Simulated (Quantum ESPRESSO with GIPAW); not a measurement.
# Reading a static ¹⁹F powder pattern: KSO₂F

KSO₂F in the monoclinic space group P2₁/m. GIPAW with PBEsol, as programmed for Quantum ESPRESSO, gave the shielding tensors, after the atoms had been relaxed in the given cell. The plot shows what the F site would give in a powder that doesn't spin, from the shielding tensor alone; couplings to other nuclei are left out, and 11 ppm of broadening is added. No reference line is used, so all values count from the isotropic shift.

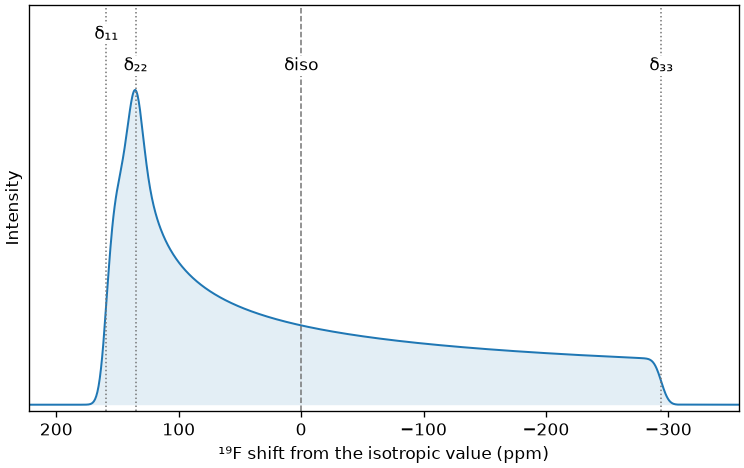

**At which shifts do the tensor's principal values lie?** 159.1, 135.1 and −294.2 ppm: the two ends and the peak between them.

**Where would the line stand under fast magic-angle spinning?** At zero, their mean.

**How large is the span?** 453.3 ppm.

Each F atom has one S and three K at 1.80 to 3.11 Å.

Unless a measurement is named, the values are calculated.

Measured cost of this study's runs, whether or not they are used above (PBEsol, KSO2F, 10 atoms, k-mesh 4×3×3, cutoff 55 Ry), all on 4 MPI ranks of Arm Neoverse V1, shared host:

| program | run | wall time |
| --- | --- | --- |
| Quantum ESPRESSO's pw.x | SCF | 1.8 min |
| Quantum ESPRESSO's gipaw.x | NMR shieldings | 12 min |

Each time is that of one step. Some steps read the files of earlier runs, which need not all be listed here.

[This study's Quantum ESPRESSO runs used a patched development version (8.0dev).]
